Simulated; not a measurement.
**Si: biaxial against axial strain**

This session takes Si and sets out to strain the cell in the xy plane and along z independently.

Method: DFT r2SCAN, scalar-relativistic, plane waves, PAW.

## 1. The starting structure

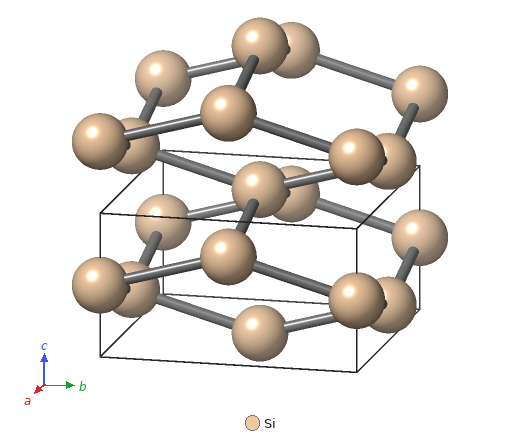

The starting structure, seen slightly off an axis (silicon light orange). 1×1×2 cells are drawn. Atoms on the faces are drawn again on the opposite ones. The cell drawn here is the conventional one.

Coordinates:

```cif
data_structure
_symmetry_space_group_name_H-M 'I4_1/amd:1'
_symmetry_Int_Tables_number 141
_cell_length_a 4.7427
_cell_length_b 4.7427
_cell_length_c 2.6585
_cell_angle_alpha 90.000
_cell_angle_beta 90.000
_cell_angle_gamma 90.000
_cell_volume 59.80
loop_
_atom_site_label
_atom_site_type_symbol
_atom_site_symmetry_multiplicity
_atom_site_Wyckoff_symbol
_atom_site_fract_x
_atom_site_fract_y
_atom_site_fract_z
_atom_site_occupancy
Si1 Si 4 b 0.00000 0.50000 0.75000 1
```

It goes back to an entry of the Materials Project, which need not be the stable form.

No relaxation comes first: the listed cell is the starting point.

## 2. Zero of energy

The reference gives a free energy of -1277.2790 eV, pressure 2.48 GPa, largest force 0.000 eV/Å and gap on the mesh none (metal). It was computed beforehand with the settings of the runs below.

## 3. Next: biaxial against axial strain

The cell is strained by p along both x and y and by q along z, with fractional coordinates fixed.

## 4. Point p = -0.080, q = -0.080

Input file input.yaml:

```yaml
crystal:
  lattice:
    - [-2.1816625201, 2.1816625201, 1.2229241587]
    - [2.1816625201, -2.1816625201, 1.2229241587]
    - [2.1816625201, 2.1816625201, -1.2229241587]
  atoms:
    - { symbol: Si, position: [0.25, 0.75, 0.5] }
    - { symbol: Si, position: [0.5, 0.5, 0.0] }
basis:
  ecutwfc: 500
kpoints:
  mp_grid: { grid: [20, 20, 20] }
hamiltonian:
  xc: r2scan
scf:
  occupations: { method: gaussian, width: 0.15 }
output:
  forces: true
  stress: true
  eigenvalues: true
  write_density: true
  write_potential: true
  elf: true
  volumetric_format: npy
```

The run is started by

```bash
dft run input.yaml --threads 1 --pin off --max-ram 2560MiB --backend cpu --events-out ev --progress --plain --runs-dir out
```

Log (excerpt; [...] marks lines left out):

```text
Warning: RAYON_NUM_THREADS=1 ignored (pool sized by the plan → 1); use --threads N
[...]
Pseudopotentials: kind: paw
Pseudopotential: Si, paw, valence charge 4, recommended cutoff 500 eV (meta_gga), Si.paw
Functional definition: r2SCAN
[...]
Crystal: 2 atoms, lattice volume = 23.283 Å³
Basis set: ecut = 500 eV, 581 PW (Γ), exchange–correlation on 100×100×100 points (64 copies of the dense FFT grid, shifted against one another)
Bands: 8, of which v1, the nominal top of the filled ones, is band 4 counted from 1 (3 counted from 0)
Symmetry: 16 space group operations
Space group: I41/amd (ITA 141), of the structure as read, at distance tolerance 2.9e-5 Å
k-points: 641 of 8000
[...]
SCF converged after 6 iterations
Free energy (F): -1276.314935 eV
[...]
E sigma→0 (E₀):  -1276.311633 eV
Entropy (-TS):   -0.006604 eV (-3.302 meV/atom)
Fermi energy:    13.694661 eV
[...]
--- Forces (eV/Å), atoms counted from 1 ---
  atom   1  Si    -0.00000000    -0.00000000     0.00000000
  atom   2  Si    -0.00000000     0.00000000     0.00000000
[...]
--- Stress (GPa, compression-positive) ---
       58.505444       0.000000      -0.000000
        0.000000      58.505444       0.000000
        0.000000       0.000000      45.044625
  P = ⅓ Tr σ = 54.0185 GPa (540.185 kbar)
--- Band table (eV; the first three rows and the last of 641) ---
  k-point 0: bands = ["-3.5684", "10.4559", "10.4559", "12.9623", "14.1133", "22.4034", "25.1590", "25.8813"]
[...]
```

Wall time 44 s (1 thread of Intel Xeon at 2.50GHz (Skylake/Cascade Lake), shared host); peak memory 0.51 GiB.

Axes a, b and c in the maps are those of this run's conventional cell (a, b, c = 4.363, 4.363, 2.446 Å).

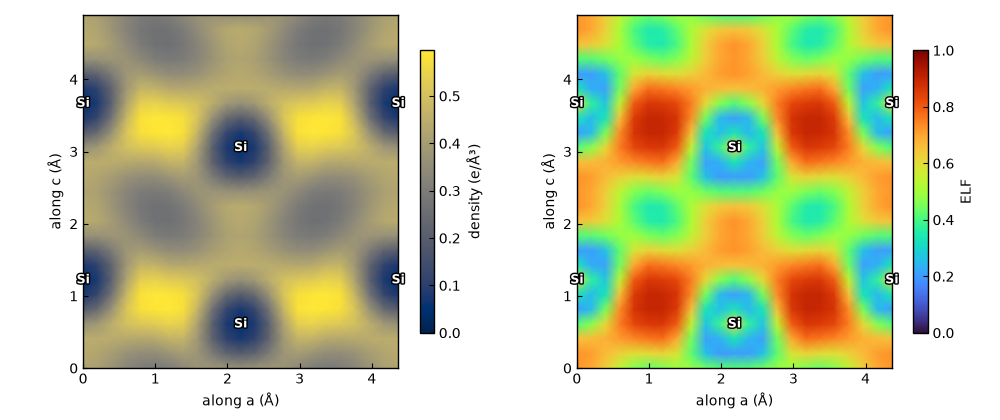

Density (left) and ELF (right) in a lattice plane of the grid's cell (edges 4.36 and 2.45 Å, at 0.000 of the third edge), which holds Si. Only atoms in the plane are labelled. Both are smooth fields of the valence electrons: close to the nuclei they are not physical.

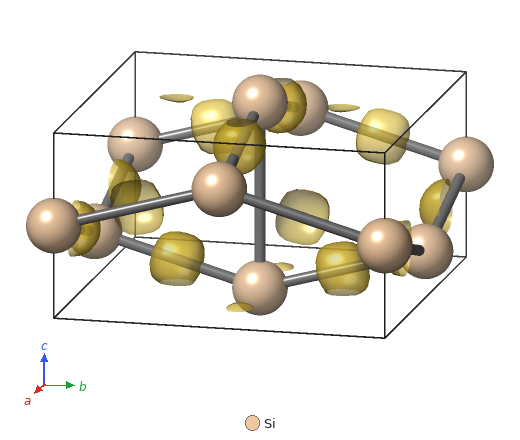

Surface of ELF = 0.84, drawn in one cell.

Outside the cores ELF peaks at 0.90 on the Si–Si line, 1.0 Å from Si.

## 5. Point p = -0.080, q = 0.000

Input file input.yaml:

```yaml
crystal:
  lattice:
    - [-2.1816625201, 2.1816625201, 1.3292653899]
    - [2.1816625201, -2.1816625201, 1.3292653899]
    - [2.1816625201, 2.1816625201, -1.3292653899]
  atoms:
    - { symbol: Si, position: [0.25, 0.75, 0.5] }
    - { symbol: Si, position: [0.5, 0.5, 0.0] }
basis:
  ecutwfc: 500
kpoints:
  mp_grid: { grid: [20, 20, 20] }
hamiltonian:
  xc: r2scan
scf:
  occupations: { method: gaussian, width: 0.15 }
output:
  forces: true
  stress: true
  eigenvalues: true
```

The run is started by

```bash
dft run input.yaml --threads 1 --pin off --max-ram 2560MiB --backend cpu --events-out ev --progress --plain --runs-dir out
```

Log (excerpt; [...] marks lines left out):

```text
[...]
SCF converged after 6 iterations
Free energy (F): -1276.696698 eV
[...]
E sigma→0 (E₀):  -1276.694058 eV
Entropy (-TS):   -0.005279 eV (-2.639 meV/atom)
Fermi energy:    12.319449 eV
[...]
--- Forces (eV/Å), atoms counted from 1 ---
  atom   1  Si     0.00000000    -0.00000000     0.00000000
  atom   2  Si     0.00000000    -0.00000000    -0.00000000
[...]
--- Stress (GPa, compression-positive) ---
       44.796886       0.000000       0.000000
        0.000000      44.796886      -0.000000
        0.000000      -0.000000      18.291119
  P = ⅓ Tr σ = 35.9616 GPa (359.616 kbar)
--- Band table (eV; the first three rows and the last of 641) ---
  k-point 0: bands = ["-3.9912", "9.9111", "9.9111", "12.7854", "13.6344", "20.1970", "21.9810", "23.4017"]
[...]
```

Wall time 30 s (1 thread of Intel Xeon at 2.50GHz (Skylake/Cascade Lake), shared host); peak memory 0.53 GiB.

## 6. At p = -0.080, q = 0.080

Changes to input.yaml since step 5:

```diff
@@ -2,5 +2,5 @@
   lattice:
-    - [-2.1816625201, 2.1816625201, 1.3292653899]
-    - [2.1816625201, -2.1816625201, 1.3292653899]
-    - [2.1816625201, 2.1816625201, -1.3292653899]
+    - [-2.1816625201, 2.1816625201, 1.4356066211]
+    - [2.1816625201, -2.1816625201, 1.4356066211]
+    - [2.1816625201, 2.1816625201, -1.4356066211]
   atoms:
```

The run is started by

```bash
dft run input.yaml --threads 1 --pin off --max-ram 2560MiB --backend cpu --events-out ev --progress --plain --runs-dir out
```

Log (excerpt; [...] marks lines left out):

```text
[...]
SCF converged after 6 iterations
Free energy (F): -1276.848559 eV
[...]
E sigma→0 (E₀):  -1276.845495 eV
Entropy (-TS):   -0.006128 eV (-3.064 meV/atom)
Fermi energy:    11.101966 eV
[...]
--- Forces (eV/Å), atoms counted from 1 ---
  atom   1  Si     0.00000000     0.00000000     0.00000000
  atom   2  Si    -0.00000000    -0.00000000    -0.00000000
[...]
--- Stress (GPa, compression-positive) ---
       33.240126       0.000000       0.000000
        0.000000      33.240126      -0.000000
        0.000000      -0.000000       8.038733
  P = ⅓ Tr σ = 24.8397 GPa (248.397 kbar)
--- Band table (eV; the first three rows and the last of 641) ---
  k-point 0: bands = ["-4.3753", "9.3427", "9.3427", "12.5720", "13.2003", "17.5319", "18.6392", "20.6224"]
[...]
```

Run time: 40 s. Hardware: 1 thread of Intel Xeon at 2.50GHz (Skylake/Cascade Lake), shared host; peak memory 0.55 GiB.

## 7. p = 0.000, q = -0.080

Input file input.yaml:

```yaml
crystal:
  lattice:
    - [-2.3713723045, 2.3713723045, 1.2229241587]
    - [2.3713723045, -2.3713723045, 1.2229241587]
    - [2.3713723045, 2.3713723045, -1.2229241587]
  atoms:
    - { symbol: Si, position: [0.25, 0.75, 0.5] }
    - { symbol: Si, position: [0.5, 0.5, 0.0] }
basis:
  ecutwfc: 500
kpoints:
  mp_grid: { grid: [20, 20, 20] }
hamiltonian:
  xc: r2scan
scf:
  occupations: { method: gaussian, width: 0.15 }
output:
  forces: true
  stress: true
  eigenvalues: true
  write_density: true
  write_potential: true
  elf: true
  volumetric_format: npy
```

The run is started by

```bash
dft run input.yaml --threads 1 --pin off --max-ram 2560MiB --backend cpu --events-out ev --progress --plain --runs-dir out
```

Log:

```text
Warning: RAYON_NUM_THREADS=1 ignored (pool sized by the plan → 1); use --threads N
Engine: dft, x86_64-unknown-linux-gnu
Pseudopotentials: kind: paw
Pseudopotential: Si, paw, valence charge 4, recommended cutoff 500 eV (meta_gga), Si.paw
Functional definition: r2SCAN
  parameter k0 = 0.174
  parameter k1 = 0.065
  parameter a1 = 4.9479
  exchange = r2scan_x(k0 = k0, k1 = k1, a1 = a1)
  correlation = r2scan_c
Crystal: 2 atoms, lattice volume = 27.508 Å³
Basis set: ecut = 500 eV, 701 PW (Γ), exchange–correlation on 108×108×108 points (64 copies of the dense FFT grid, shifted against one another)
Bands: 8, of which v1, the nominal top of the filled ones, is band 4 counted from 1 (3 counted from 0)
Symmetry: 16 space group operations
Space group: I41/amd (ITA 141), of the structure as read, at distance tolerance 3.0e-5 Å
k-points: 641 of 8000
Non-local potential: Si, projectors of the file, l = 0: 2, l = 1: 2, l = 2: 2
PAW form: soft (Blöchl's): semilocal exchange-correlation on the pseudo side does not see the compensation charge
PAW frozen core: Si, regenerated for the run's functional (the file was generated under x = pbe(κ = 0.804, μ = 0.2195149727645171), c = pbe(β = 0.06672455060314922))
PAW one-centre angular grid: Si, 302 points (default); XC on 160 Gauss nodes
Initial density: superposition of atomic densities (neutral atoms: chi_scale 0, normalization atom), corrected by the library's trained network
Initial wavefunctions: pseudopotential atomic-orbital guess
Functional: x = r2scan, c = r2scan; τ floored in thin density (d = 2e-4 eV/Å³)
SCF iter   1: F=—  HF=-1277.083852 eV  |F-HF|=—  |Δ(HF+E_count)|=         —  Δρ=4.50e-3  dr2=3.59e-3  dr2_τ=1.54e-2  ethr=1.77e-3  ⟨swp⟩=5.1  Hψ=42070  notcnv=0
preconditioner: auto → none  [metal: Δε(μ)=0.008 eV  Ē_g=11.533 eV  σ=0.150 eV  W_gap=0.03  n_scr=4 (ndim 8)  ℏωp=20.0 eV  f_vac=0.000  D(μ)=0.64/eV (n_scr^D=4)  sad-step TF]
SCF iter   2: F=—  HF=-1277.132695 eV  |F-HF|=—  |Δ(HF+E_count)|=   4.88e-2  Δρ=3.54e-3  dr2=2.08e-3  dr2_τ=1.00e-5  ethr=4.49e-5  ⟨swp⟩=2.0  Hψ=15324  notcnv=0  defer=60
SCF iter   3: F=—  HF=-1277.134200 eV  |F-HF|=—  |Δ(HF+E_count)|=   1.51e-3  Δρ=4.28e-4  dr2=3.98e-5  dr2_τ=4.73e-6  ethr=2.61e-5  ⟨swp⟩=2.0  Hψ=7605  notcnv=0  defer=60
SCF iter   4: F=—  HF=-1277.134233 eV  |F-HF|=—  |Δ(HF+E_count)|=   3.32e-5  Δρ=2.87e-4  dr2=1.54e-5  dr2_τ=2.45e-7  ethr=4.97e-7  ⟨swp⟩=2.2  Hψ=7686  notcnv=0  defer=60
iter 5 did not close the SCF: its close was put off for the readings that it lacked (scf_convergence_deferred on its scf_iter line)
SCF iter   5: F=-1277.134270 eV  HF=-1277.134270 eV  |F-HF|=4.32e-10  |Δ(HF+E_count)|=   3.73e-5  Δρ=1.46e-5  dr2=6.16e-8  dr2_τ=7.18e-10  ethr=1.93e-7  ⟨swp⟩=2.0  Hψ=7663  notcnv=0  defer=60
SCF iter   6: F=-1277.134270 eV  HF=-1277.134270 eV  |F-HF|=3.28e-8  |Δ(HF+E_count)|=   3.32e-8  Δρ=1.06e-5  dr2=2.40e-8  dr2_τ=2.64e-10  ethr=7.70e-10  ⟨swp⟩=6.2  Hψ=27929  notcnv=0
SCF 1 converged in 6 iterations: F = -1277.134270 eV  dr2 = 2.40e-8
SCF converged after 6 iterations
Free energy (F): -1277.134270 eV
Harris-Foulkes:  -1277.134270 eV  (|F-HF|=3.28e-8)
Internal energy: -1277.127291 eV  (E = F + TS)
E sigma→0 (E₀):  -1277.130781 eV
Entropy (-TS):   -0.006979 eV (-3.490 meV/atom)
Fermi energy:    11.098167 eV
--- Per-component energies (eV) ---
  E_band       = 39.908662
  E_kinetic    = 86.632800
  E_local      = 3.492150  (includes V_loc(G=0)·N_el)
  E_nonlocal   = 50.042729
  E_hartree    = 2.046440
  E_xc         = -105.829598
  E_vxc        = -104.024816  (∫ρ·V_xc dr)
  E_paw        = -1038.677509  (= ΣΔE_a)
  E_vpaw       = -4.663224  (= ΣTr[D̂ρ^β])
  E_aug_tail   = 0.000010  (compensation charges beyond the density's cutoff)
  E_vtau       = 4.336615  (kinetic-family band-sum trace: ∫τ·v_τ [+ j·A + Jᵃ·Aᵃ] dr)
  E_ewald      = -274.681446
  E_core_change = -0.152866  (= ΣΔE_core)
  E_smearing   = -0.006979  (= −TS)
  E_closure    = -0.000000  (closes the sum)
  Σ components = -1277.134270   (vs F -1277.134270, Δ=0.00e0)
--- Forces (eV/Å), atoms counted from 1 ---
  atom   1  Si    -0.00000000     0.00000000     0.00000000
  atom   2  Si     0.00000000     0.00000000    -0.00000000
  max |Σ_I F_I| component: 4.16e-17 eV/Å
--- Stress (GPa, compression-positive) ---
       10.900930       0.000000       0.000000
        0.000000      10.900930      -0.000000
        0.000000      -0.000000      20.928961
  P = ⅓ Tr σ = 14.2436 GPa (142.436 kbar)
--- Band table (eV; the first three rows and the last of 641) ---
  k-point 0: bands = ["-4.3831", "7.7018", "7.7018", "8.3822", "12.2698", "19.2269", "20.6739", "20.6739"]
  k-point 1: bands = ["-4.3494", "7.0038", "7.7329", "8.9460", "12.4909", "18.5918", "20.2448", "21.3454"]
  k-point 2: bands = ["-4.2481", "6.0013", "7.8261", "9.5620", "13.1372", "17.5798", "19.4758", "22.4498"]
  k-point 640: bands = ["1.5311", "1.5311", "3.1270", "3.1270", "19.3334", "19.3334", "25.3140", "25.3140"]
```

Run time: 52 s. Hardware: 1 thread of Intel Xeon at 2.50GHz (Skylake/Cascade Lake), shared host; peak memory 0.55 GiB.

The maps below are laid out on this run's own conventional cell (a, b, c = 4.743, 4.743, 2.446 Å).

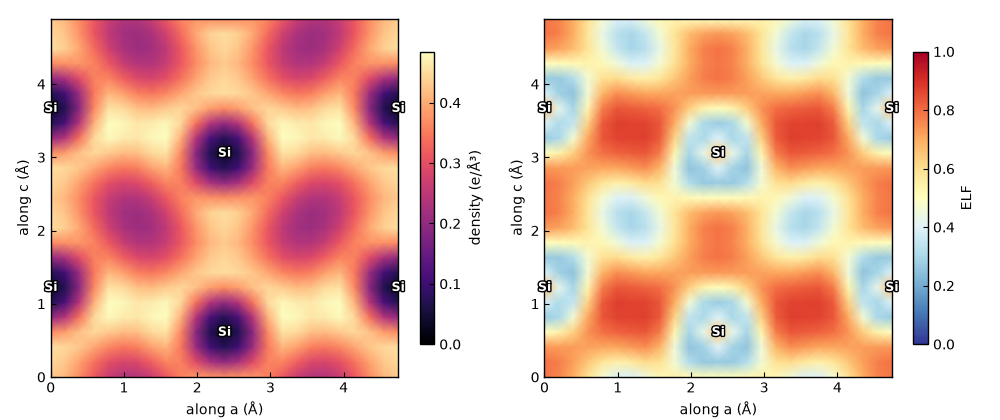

Density (left) and ELF (right) in a lattice plane of the grid's cell (edges 4.74 and 2.45 Å, at 0.000 of the third edge), which holds Si. Only atoms in the plane are labelled. Both are smooth fields of the valence electrons: close to the nuclei they are not physical.

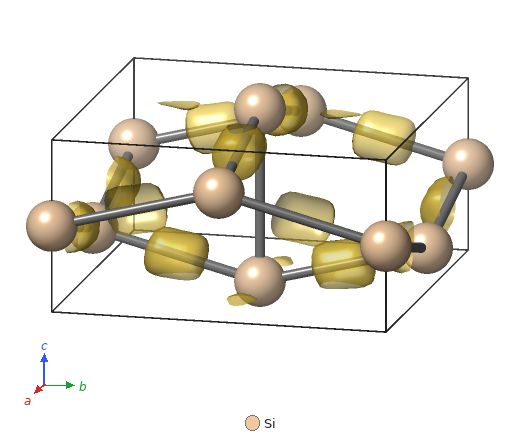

Surface of ELF = 0.81, drawn in one cell.

The highest ELF values outside the cores: 0.87 on the Si–Si line, 1.0 Å from Si.

## 8. p = 0.000, q = 0.080

Input file input.yaml:

```yaml
crystal:
  lattice:
    - [-2.3713723045, 2.3713723045, 1.4356066211]
    - [2.3713723045, -2.3713723045, 1.4356066211]
    - [2.3713723045, 2.3713723045, -1.4356066211]
  atoms:
    - { symbol: Si, position: [0.25, 0.75, 0.5] }
    - { symbol: Si, position: [0.5, 0.5, 0.0] }
basis:
  ecutwfc: 500
kpoints:
  mp_grid: { grid: [20, 20, 20] }
hamiltonian:
  xc: r2scan
scf:
  occupations: { method: gaussian, width: 0.15 }
output:
  forces: true
  stress: true
  eigenvalues: true
```

The run is started by

```bash
dft run input.yaml --threads 1 --pin off --max-ram 2560MiB --backend cpu --events-out ev --progress --plain --runs-dir out
```

Log (excerpt; [...] marks lines left out):

```text
[...]
SCF converged after 6 iterations
Free energy (F): -1277.232232 eV
[...]
E sigma→0 (E₀):  -1277.228713 eV
Entropy (-TS):   -0.007037 eV (-3.518 meV/atom)
Fermi energy:    8.942078 eV
[...]
--- Forces (eV/Å), atoms counted from 1 ---
  atom   1  Si    -0.00000000     0.00000000     0.00000000
  atom   2  Si     0.00000000     0.00000000     0.00000000
[...]
--- Stress (GPa, compression-positive) ---
       -2.762116       0.000000       0.000000
        0.000000      -2.762116      -0.000000
       -0.000000      -0.000000      -6.186605
  P = ⅓ Tr σ = -3.9036 GPa (-39.036 kbar)
--- Band table (eV; the first three rows and the last of 641) ---
  k-point 0: bands = ["-5.0306", "6.8509", "6.8509", "8.1176", "11.3792", "15.5984", "16.5051", "18.0631"]
[...]
```

Wall time 42 s (1 thread of Intel Xeon at 2.50GHz (Skylake/Cascade Lake), shared host); peak memory 0.59 GiB.

(Part 1 of 3 ends here.)
